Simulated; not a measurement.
# CH₇AlO₂Si: one molecule under many settings

Aim: run CH₇AlO₂Si under a spread of inputs, and see what each costs and gives.

Program: an electronic-structure code, Gaussian basis. Level of theory: the settings change from run to run. These are calculated values, not measurements.

## 1. The relaxed structure

An earlier PBE0-D4 in a triple-zeta def2 set relaxation fixed the geometry.

SMILES `C[SiH](O)[AlH][OH]`, 12 atoms, charge 0, spin multiplicity 1.

Atoms are counted from 1 here; the program's logs count them from 0.

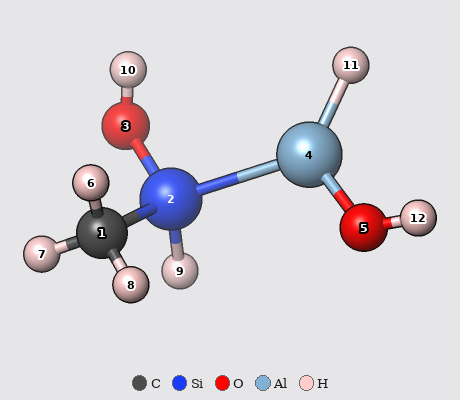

The structure; carbon dark grey, silicon blue, oxygen red, aluminium light blue, hydrogen pink; atoms are numbered from 1 in the order of the file.

## 2. BHLYP/pcseg-2

Input file in.yaml:

```yaml
crystal:
  periodic: [false, false, false]
  atoms:
    - {symbol: C, position_ang: [-1.302839, 0.820857, 1.017018]}
    - {symbol: Si, position_ang: [0.397903, 0.787057, 0.229588]}
    - {symbol: O, position_ang: [1.599305, 0.998480, 1.363472]}
    - {symbol: Al, position_ang: [0.754610, -1.256962, -1.107931]}
    - {symbol: O, position_ang: [-0.362560, -1.513076, -2.366271]}
    - {symbol: H, position_ang: [-1.454909, -0.019269, 1.699216]}
    - {symbol: H, position_ang: [-1.446507, 1.747574, 1.578838]}
    - {symbol: H, position_ang: [-2.072531, 0.766102, 0.241448]}
    - {symbol: H, position_ang: [0.515994, 1.990071, -0.643861]}
    - {symbol: H, position_ang: [1.870363, 0.231763, 1.868121]}
    - {symbol: H, position_ang: [1.903193, -2.344518, -0.887639]}
    - {symbol: H, position_ang: [-0.325121, -2.263279, -2.957998]}
basis:
  gaussian: {orbitals: pcseg-2}
hamiltonian: {xc: {name: BHLYP}}
output: {forces: true}
```

On the command line:

```sh
$ dft run in.yaml --threads 4 --pin off --events-out ev --progress --plain --max-ram 10444MiB
```

Log:

```text
Functional definition: BHLYP
  name "BHLYP"
  cite "Becke, J. Chem. Phys. 98, 1372 (1993) doi:10.1063/1.464304"
  cite "Becke, Phys. Rev. A 38, 3098 (1988) doi:10.1103/PhysRevA.38.3098"
  cite "Lee, Yang & Parr, Phys. Rev. B 37, 785 (1988) doi:10.1103/PhysRevB.37.785"
  parameter a = 0.5
  exchange = (1 - a)*b88_x + a*exact_x
  correlation = lyp_c
1507 factors; their error is unknown
mean field evaluation 1: about -19711.1777 eV, gradient 8.0e1 eV
mean field evaluation 2: about -19704.9016 eV, gradient 9.8e1 eV
mean field evaluation 4: about -19722.5360 eV, gradient 3.7e0 eV
mean field evaluation 8: about -19722.5664 eV, gradient 4.8e-2 eV
mean field evaluation 16: about -19722.7958 eV, gradient 5.1e-5 eV
mean field -19722.79579939 eV, -724.7993770363 hartree, gradient 5.1e-5 eV, S^2 0.000000; 0 other end points of the search recorded, 0 dependent functions left out
the calculation of the forces begins
reference -19722.79602933 eV, -724.7993854866 hartree; 28, 28 occupied and 228, 228 virtual orbitals, 1507 factors
Total energy: -19722.79602933 eV, -724.7993854866 hartree
Atom 0 at    -1.302839     0.820857     1.017018 Å, force    -0.166613     0.010688     0.090580 eV/Å
Atom 1 at     0.397903     0.787057     0.229588 Å, force     0.195929     0.297506     0.041129 eV/Å
Atom 2 at     1.599305     0.998480     1.363472 Å, force    -0.131927    -0.603235     0.072293 eV/Å
Atom 3 at     0.754610    -1.256962    -1.107931 Å, force    -0.070578    -0.144361    -0.184301 eV/Å
Atom 4 at    -0.362560    -1.513076    -2.366271 Å, force     0.327328    -0.473810    -0.091010 eV/Å
Atom 5 at    -1.454909    -0.019269     1.699216 Å, force     0.026225     0.241449    -0.176370 eV/Å
Atom 6 at    -1.446507     1.747574     1.578838 Å, force     0.024529    -0.273442    -0.153080 eV/Å
Atom 7 at    -2.072531     0.766102     0.241448 Å, force     0.209593     0.021080     0.230393 eV/Å
Atom 8 at     0.515994     1.990071    -0.643861 Å, force    -0.029400    -0.224229     0.151040 eV/Å
Atom 9 at     1.870363     0.231763     1.868121 Å, force    -0.123204     0.511454    -0.258083 eV/Å
Atom 10 at     1.903193    -2.344518    -0.887639 Å, force    -0.181721     0.164053    -0.041771 eV/Å
Atom 11 at    -0.325121    -2.263279    -2.957998 Å, force    -0.080161     0.472846     0.319179 eV/Å
Dipole moment:    -0.028803    -0.463388     0.051293 e Å
```

It took 5.5 s on 4 threads of Arm Neoverse V1, shared host; peak memory 0.72 GiB.

Largest force 0.622 eV/Å, dipole 2.24 D.

## 3. PBE/aug-cc-pVDZ

Options: charge +1, multiplicity 2, coordinates scaled by 1.05, D3(BJ) with three-body dispersion.

Input file in.yaml:

```yaml
crystal:
  periodic: [false, false, false]
  atoms:
    - {symbol: C, position_ang: [-1.367981, 0.861900, 1.067868]}
    - {symbol: Si, position_ang: [0.417798, 0.826409, 0.241067]}
    - {symbol: O, position_ang: [1.679270, 1.048404, 1.431645]}
    - {symbol: Al, position_ang: [0.792341, -1.319810, -1.163327]}
    - {symbol: O, position_ang: [-0.380688, -1.588730, -2.484585]}
    - {symbol: H, position_ang: [-1.527655, -0.020233, 1.784177]}
    - {symbol: H, position_ang: [-1.518832, 1.834953, 1.657780]}
    - {symbol: H, position_ang: [-2.176158, 0.804407, 0.253521]}
    - {symbol: H, position_ang: [0.541794, 2.089575, -0.676054]}
    - {symbol: H, position_ang: [1.963881, 0.243351, 1.961527]}
    - {symbol: H, position_ang: [1.998352, -2.461744, -0.932020]}
    - {symbol: H, position_ang: [-0.341377, -2.376443, -3.105898]}
basis:
  gaussian: {orbitals: aug-cc-pVDZ}
total_charge: 1
magnetization: {spin_polarized: true, initial_magnetization: 1}
hamiltonian: {xc: {name: PBE}, dispersion: d3bjatm}
output: {forces: true}
```

The command is unchanged.

Log:

```text
Functional definition: PBE
  name "PBE"
  cite "Perdew, Burke & Ernzerhof, Phys. Rev. Lett. 77, 3865 (1996) doi:10.1103/PhysRevLett.77.3865"
  parent pbe
  parameter kappa = 0.804
  parameter beta = 0.06672455060314922
  exchange = pbe_x(kappa = kappa, mu = beta*pi^2/3)
  correlation = pbe_c(beta = beta)
1681 factors; their error is unknown
mean field evaluation 1: about -19663.6885 eV, gradient 9.4e1 eV
mean field evaluation 2: about -19345.8558 eV, gradient 2.1e2 eV
mean field evaluation 4: about -19688.3095 eV, gradient 4.8e1 eV
mean field evaluation 8: about -19700.0125 eV, gradient 3.4e0 eV
mean field evaluation 16: about -19700.0582 eV, gradient 1.2e-2 eV
mean field evaluation 32: about -19699.8552 eV, gradient 2.5e0 eV
mean field -19700.05818774 eV, -723.9637852205 hartree, gradient 4.2e-5 eV, S^2 0.754122; 5 other end points of the search recorded, 0 dependent functions left out
the calculation of the forces begins
reference -19700.05826289 eV, -723.9637879822 hartree; 28, 27 occupied and 158, 159 virtual orbitals, 1681 factors
Total energy: -19700.27828846 eV, -723.9718737728 hartree
Atom 0 at    -1.367981     0.861900     1.067868 Å, force    -0.813658    -0.950879     0.105785 eV/Å
Atom 1 at     0.417798     0.826409     0.241067 Å, force    -0.356638     2.344753     1.387557 eV/Å
Atom 2 at     1.679270     1.048404     1.431645 Å, force    -0.213608    -1.526148    -0.663840 eV/Å
Atom 3 at     0.792341    -1.319810    -1.163327 Å, force    -0.694392    -1.316428    -1.704997 eV/Å
Atom 4 at    -0.380688    -1.588730    -2.484585 Å, force     1.045330    -0.482747     0.626390 eV/Å
Atom 5 at    -1.527655    -0.020233     1.784177 Å, force     0.151230     0.941345    -0.740504 eV/Å
Atom 6 at    -1.518832     1.834953     1.657780 Å, force     0.618721    -0.814640    -0.675639 eV/Å
Atom 7 at    -2.176158     0.804407     0.253521 Å, force     0.948964     0.028917     0.736987 eV/Å
Atom 8 at     0.541794     2.089575    -0.676054 Å, force     0.146528    -0.938607     0.274564 eV/Å
Atom 9 at     1.963881     0.243351     1.961527 Å, force    -0.480353     1.032930    -0.364926 eV/Å
Atom 10 at     1.998352    -2.461744    -0.932020 Å, force    -0.315320     0.617045     0.206920 eV/Å
Atom 11 at    -0.341377    -2.376443    -3.105898 Å, force    -0.036805     1.064458     0.811703 eV/Å
Dipole moment:     0.143550    -0.508659     0.139002 e Å
```

Wall time 10 s (4 threads of Arm Neoverse V1, shared host); peak memory 0.4 GiB.

Largest force 2.748 eV/Å, ⟨S²⟩ 0.754.

## 4. PBE/6-31++G**

Set apart from the defaults: charge +1, multiplicity 2, D3(BJ) with three-body dispersion.

Input file in.yaml:

```yaml
crystal:
  periodic: [false, false, false]
  atoms:
    - {symbol: C, position_ang: [-1.302839, 0.820857, 1.017018]}
    - {symbol: Si, position_ang: [0.397903, 0.787057, 0.229588]}
    - {symbol: O, position_ang: [1.599305, 0.998480, 1.363472]}
    - {symbol: Al, position_ang: [0.754610, -1.256962, -1.107931]}
    - {symbol: O, position_ang: [-0.362560, -1.513076, -2.366271]}
    - {symbol: H, position_ang: [-1.454909, -0.019269, 1.699216]}
    - {symbol: H, position_ang: [-1.446507, 1.747574, 1.578838]}
    - {symbol: H, position_ang: [-2.072531, 0.766102, 0.241448]}
    - {symbol: H, position_ang: [0.515994, 1.990071, -0.643861]}
    - {symbol: H, position_ang: [1.870363, 0.231763, 1.868121]}
    - {symbol: H, position_ang: [1.903193, -2.344518, -0.887639]}
    - {symbol: H, position_ang: [-0.325121, -2.263279, -2.957998]}
basis:
  gaussian: {orbitals: "6-31++G**"}
total_charge: 1
magnetization: {spin_polarized: true, initial_magnetization: 1}
hamiltonian: {xc: {name: PBE}, dispersion: d3bjatm}
```

The command is unchanged.

Log:

```text
Functional definition: PBE
  name "PBE"
  cite "Perdew, Burke & Ernzerhof, Phys. Rev. Lett. 77, 3865 (1996) doi:10.1103/PhysRevLett.77.3865"
  parent pbe
  parameter kappa = 0.804
  parameter beta = 0.06672455060314922
  exchange = pbe_x(kappa = kappa, mu = beta*pi^2/3)
  correlation = pbe_c(beta = beta)
1402 factors; their error is unknown
mean field evaluation 1: about -19662.8797 eV, gradient 9.5e1 eV
mean field evaluation 2: about -19378.8789 eV, gradient 2.1e2 eV
mean field evaluation 4: about -19692.3028 eV, gradient 3.9e1 eV
mean field evaluation 8: about -19699.2633 eV, gradient 1.8e0 eV
mean field evaluation 16: about -19699.2083 eV, gradient 2.3e-2 eV
mean field evaluation 32: about -19697.7787 eV, gradient 3.2e0 eV
mean field -19699.20830902 eV, -723.9325527534 hartree, gradient 2.8e-5 eV, S^2 0.753123; 3 other end points of the search recorded, 0 dependent functions left out
reference -19699.20841374 eV, -723.9325566020 hartree; 28, 27 occupied and 117, 118 virtual orbitals, 1402 factors
Total energy: -19699.43999459 eV, -723.9410670412 hartree
```

Wall time 5 s (4 threads of Arm Neoverse V1, shared host); peak memory 0.28 GiB.

⟨S²⟩ 0.753.

## 5. B2PLYP/cc-pVDZ

This run has relativity set to none, the search for lower states set to off.

in.yaml: that of step 4 with these lines changed.

```diff
@@ -16,5 +16,4 @@
 basis:
-  gaussian: {orbitals: "6-31++G**"}
-total_charge: 1
-magnetization: {spin_polarized: true, initial_magnetization: 1}
-hamiltonian: {xc: {name: PBE}, dispersion: d3bjatm}
+  gaussian: {orbitals: cc-pVDZ}
+hamiltonian: {xc: {name: B2PLYP}, pseudopotentials: {relativity: none}}
+scf: {lower_state_search: off}
```

Same command.

Log:

```text
Functional definition: B2PLYP
  name "B2PLYP"
  cite "Grimme, J. Chem. Phys. 124, 034108 (2006) doi:10.1063/1.2148954"
  cite "Becke, Phys. Rev. A 38, 3098 (1988) doi:10.1103/PhysRevA.38.3098"
  cite "Lee, Yang & Parr, Phys. Rev. B 37, 785 (1988) doi:10.1103/PhysRevB.37.785"
  parameter a = 0.53
  parameter c = 0.27
  exchange = (1 - a)*b88_x + a*exact_x
  correlation = (1 - c)*lyp_c + c*(mp2_os + mp2_ss)
these checks for a lower state are left out or cut short: stability, starts, cluster_reference, orbital_swaps, neighbouring_geometries, increment
1053 factors; integrals over basis functions are off by at most 1.0e-3 eV
mean field evaluation 1: about -19695.4585 eV, gradient 6.7e1 eV
mean field evaluation 2: about -19695.8374 eV, gradient 6.7e1 eV
mean field evaluation 4: about -19704.1051 eV, gradient 8.0e0 eV
mean field evaluation 8: about -19704.2656 eV, gradient 5.9e-1 eV
mean field evaluation 16: about -19704.2664 eV, gradient 9.1e-5 eV
mean field -19704.26643774 eV, -724.1184355553 hartree, gradient 5.4e-6 eV, S^2 0.000000; 0 other end points of the search recorded, 0 dependent functions left out
13 core orbitals not correlated: weight in the atoms' cores, before any rotation towards them, 1.000 or more for the frozen orbitals, at most 0.000 for the correlated occupied ones
reference -19704.26662419 eV, -724.1184424074 hartree; 15, 15 occupied and 85, 85 virtual orbitals, 1053 factors
second order -22.69357673 eV of doubles, -0.00000000 eV of singles
Total energy: -19710.39388991 eV, -724.3436152693 hartree
Checks for a lower state left out: stability, starts, cluster_reference, orbital_swaps, neighbouring_geometries, increment
```

Wall time 1.3 s (4 threads of Arm Neoverse V1, shared host).

## 6. r2SCAN50/cc-pVTZ

This run has atoms shaken by 0.03 Å.

Input file in.yaml:

```yaml
crystal:
  periodic: [false, false, false]
  atoms:
    - {symbol: C, position_ang: [-1.264469, 0.789322, 1.007280]}
    - {symbol: Si, position_ang: [0.420707, 0.732024, 0.229301]}
    - {symbol: O, position_ang: [1.583422, 0.983477, 1.348916]}
    - {symbol: Al, position_ang: [0.693948, -1.222283, -1.125541]}
    - {symbol: O, position_ang: [-0.371122, -1.496435, -2.395184]}
    - {symbol: H, position_ang: [-1.437115, -0.012910, 1.693202]}
    - {symbol: H, position_ang: [-1.442588, 1.761820, 1.579578]}
    - {symbol: H, position_ang: [-2.101399, 0.760398, 0.239773]}
    - {symbol: H, position_ang: [0.541311, 1.991793, -0.669906]}
    - {symbol: H, position_ang: [1.889093, 0.237834, 1.809343]}
    - {symbol: H, position_ang: [1.852794, -2.325138, -0.918069]}
    - {symbol: H, position_ang: [-0.345977, -2.287975, -2.958374]}
basis:
  gaussian: {orbitals: cc-pVTZ}
hamiltonian: {xc: {name: r2SCAN50}}
```

Same command.

Log:

```text
Functional definition: r2SCAN50
  name "r2SCAN50"
  cite "Bursch, Neugebauer, Ehlert & Grimme, J. Chem. Phys. 156, 134105 (2022) doi:10.1063/5.0086040"
  cite "Furness, Kaplan, Ning, Perdew & Sun, J. Phys. Chem. Lett. 11, 8208 (2020) doi:10.1021/acs.jpclett.0c02405"
  cite "Furness, Kaplan, Ning, Perdew & Sun, J. Phys. Chem. Lett. 11, 9248 (2020) doi:10.1021/acs.jpclett.0c03077"
  parent r2scan
  parameter a = 0.5
  parameter k0 = 0.174
  parameter k1 = 0.065
  parameter a1 = 4.9479
  exchange = (1 - a)*r2scan_x(k0 = k0, k1 = k1, a1 = a1) + a*exact_x
  correlation = r2scan_c
1612 factors; their error is unknown
mean field evaluation 1: about -19710.0169 eV, gradient 7.1e1 eV
mean field evaluation 2: about -19707.4731 eV, gradient 8.1e1 eV
mean field evaluation 4: about -19718.8887 eV, gradient 2.7e0 eV
mean field evaluation 8: about -19718.9058 eV, gradient 3.9e-2 eV
mean field evaluation 16: about -19719.0397 eV, gradient 1.5e-5 eV
mean field -19719.03971189 eV, -724.6613433667 hartree, gradient 1.5e-5 eV, S^2 0.000000; 0 other end points of the search recorded, 0 dependent functions left out
reference -19719.03972138 eV, -724.6613437154 hartree; 28, 28 occupied and 228, 228 virtual orbitals, 1612 factors
Total energy: -19719.03972138 eV, -724.6613437154 hartree
```

Wall time 6.5 s (4 threads of Arm Neoverse V1, shared host); peak memory 0.55 GiB.

## 7. HF/aug-pcseg-2

This run has multiplicity 3, a grid of angular degree 11.

Input file in.yaml:

```yaml
crystal:
  periodic: [false, false, false]
  atoms:
    - {symbol: C, position_ang: [-1.302839, 0.820857, 1.017018]}
    - {symbol: Si, position_ang: [0.397903, 0.787057, 0.229588]}
    - {symbol: O, position_ang: [1.599305, 0.998480, 1.363472]}
    - {symbol: Al, position_ang: [0.754610, -1.256962, -1.107931]}
    - {symbol: O, position_ang: [-0.362560, -1.513076, -2.366271]}
    - {symbol: H, position_ang: [-1.454909, -0.019269, 1.699216]}
    - {symbol: H, position_ang: [-1.446507, 1.747574, 1.578838]}
    - {symbol: H, position_ang: [-2.072531, 0.766102, 0.241448]}
    - {symbol: H, position_ang: [0.515994, 1.990071, -0.643861]}
    - {symbol: H, position_ang: [1.870363, 0.231763, 1.868121]}
    - {symbol: H, position_ang: [1.903193, -2.344518, -0.887639]}
    - {symbol: H, position_ang: [-0.325121, -2.263279, -2.957998]}
basis:
  gaussian: {orbitals: aug-pcseg-2, final_grid: {core_spheres: 5, valence_spheres: 4, degree: 11}}
magnetization: {spin_polarized: true, initial_magnetization: 2}
hamiltonian: {xc: {name: HF}}
output: {forces: true}
```

Launched as before.

Log:

```text
Functional definition: HF
  name "HF"
  cite "Fock, Z. Phys. 61, 126 (1930) doi:10.1007/BF01340294"
  parent pbe
  exchange = exact_x
  correlation = 0
1972 factors; their error is unknown
mean field evaluation 1: about -19652.1604 eV, gradient 4.3e1 eV
mean field evaluation 2: about -19657.3521 eV, gradient 3.2e1 eV
mean field evaluation 4: about -19661.5126 eV, gradient 2.4e0 eV
mean field evaluation 8: about -19662.1288 eV, gradient 5.5e-1 eV
mean field evaluation 16: about -19662.5794 eV, gradient 1.8e-3 eV
mean field evaluation 32: about -19661.4274 eV, gradient 1.2e0 eV
mean field evaluation 64: about -19660.0731 eV, gradient 4.7e0 eV
mean field evaluation 96: about -19659.5458 eV, gradient 5.6e0 eV
mean field -19662.57937528 eV, -722.5864642665 hartree, gradient 4.7e-5 eV, S^2 2.007785; 0 other end points of the search recorded, 0 dependent functions left out
the calculation of the forces begins
reference -19662.57937528 eV, -722.5864642665 hartree; 29, 27 occupied and 370, 372 virtual orbitals, 1972 factors
Total energy: -19662.57937528 eV, -722.5864642665 hartree
Atom 0 at    -1.302839     0.820857     1.017018 Å, force    -0.504565    -0.668435    -0.092928 eV/Å
Atom 1 at     0.397903     0.787057     0.229588 Å, force     0.641595     2.601051     2.035388 eV/Å
Atom 2 at     1.599305     0.998480     1.363472 Å, force    -0.641209    -1.631727    -0.813844 eV/Å
Atom 3 at     0.754610    -1.256962    -1.107931 Å, force     0.347440    -2.065195    -1.083553 eV/Å
Atom 4 at    -0.362560    -1.513076    -2.366271 Å, force    -0.017372    -0.520542    -0.433611 eV/Å
Atom 5 at    -1.454909    -0.019269     1.699216 Å, force     0.065392     0.291400    -0.246207 eV/Å
Atom 6 at    -1.446507     1.747574     1.578838 Å, force     0.280228    -0.090620    -0.259555 eV/Å
Atom 7 at    -2.072531     0.766102     0.241448 Å, force     0.200033     0.021151     0.252495 eV/Å
Atom 8 at     0.515994     1.990071    -0.643861 Å, force    -0.004278    -0.372622    -0.041627 eV/Å
Atom 9 at     1.870363     0.231763     1.868121 Å, force    -0.240902     0.841158    -0.323437 eV/Å
Atom 10 at     1.903193    -2.344518    -0.887639 Å, force    -0.063534     0.653502     0.263588 eV/Å
Atom 11 at    -0.325121    -2.263279    -2.957998 Å, force    -0.062826     0.940880     0.743293 eV/Å
Dipole moment:    -0.172871     0.037799     0.305847 e Å
```

Run time: 55 s. Hardware: 4 threads of Arm Neoverse V1, shared host; peak memory 2.1 GiB.

Largest force 3.365 eV/Å, dipole 1.70 D, ⟨S²⟩ 2.008.

## 8. PBE-QIDH/def2-SVP

Options: unrestricted orbitals, coordinates scaled by 1.05, high accuracy.

Input file in.yaml:

```yaml
crystal:
  periodic: [false, false, false]
  atoms:
    - {symbol: C, position_ang: [-1.367981, 0.861900, 1.067868]}
    - {symbol: Si, position_ang: [0.417798, 0.826409, 0.241067]}
    - {symbol: O, position_ang: [1.679270, 1.048404, 1.431645]}
    - {symbol: Al, position_ang: [0.792341, -1.319810, -1.163327]}
    - {symbol: O, position_ang: [-0.380688, -1.588730, -2.484585]}
    - {symbol: H, position_ang: [-1.527655, -0.020233, 1.784177]}
    - {symbol: H, position_ang: [-1.518832, 1.834953, 1.657780]}
    - {symbol: H, position_ang: [-2.176158, 0.804407, 0.253521]}
    - {symbol: H, position_ang: [0.541794, 2.089575, -0.676054]}
    - {symbol: H, position_ang: [1.963881, 0.243351, 1.961527]}
    - {symbol: H, position_ang: [1.998352, -2.461744, -0.932020]}
    - {symbol: H, position_ang: [-0.341377, -2.376443, -3.105898]}
basis:
  gaussian: {orbitals: def2-SVP}
magnetization: {spin_polarized: true, initial_magnetization: 0}
hamiltonian: {xc: {name: PBE-QIDH}}
accuracy: high
```

Launched as before.

Log:

```text
Functional definition: PBE-QIDH
  name "PBE-QIDH"
  cite "Brémond, Sancho-García, Pérez-Jiménez & Adamo, J. Chem. Phys. 141, 031101 (2014) doi:10.1063/1.4890314"
  cite "Perdew, Burke & Ernzerhof, Phys. Rev. Lett. 77, 3865 (1996) doi:10.1103/PhysRevLett.77.3865"
  parameter a = 3^(-1/3)
  parameter c = 1/3
  exchange = (1 - a)*pbe_x + a*exact_x
  correlation = (1 - c)*pbe_c + c*(mp2_os + mp2_ss)
2522 factors; integrals over basis functions are off by at most 3.3e-8 eV
mean field evaluation 1: about -19679.9139 eV, gradient 4.1e1 eV
mean field evaluation 2: about -19679.9183 eV, gradient 4.1e1 eV
mean field evaluation 4: about -19686.4877 eV, gradient 3.3e0 eV
mean field evaluation 8: about -19686.5399 eV, gradient 9.5e-2 eV
mean field evaluation 16: about -19686.5399 eV, gradient 1.3e-5 eV
mean field -19686.53994496 eV, -723.4669989611 hartree, gradient 6.7e-8 eV, S^2 0.000000; 0 other end points of the search recorded, 0 dependent functions left out
13 core orbitals not correlated: weight in the atoms' cores, before any rotation towards them, 1.000 or more for the frozen orbitals, at most 0.000 for the correlated occupied ones
reference -19686.53994634 eV, -723.4669990118 hartree; 15, 15 occupied and 85, 85 virtual orbitals, 2522 factors
second order -21.20910019 eV of doubles, -0.00000000 eV of singles
Total energy: -19693.60964640 eV, -723.7268056972 hartree
```

Wall time 8 s (4 threads of Arm Neoverse V1, shared host); peak memory 0.72 GiB.

⟨S²⟩ 0.000.

(Part 1 of 2 ends here.)
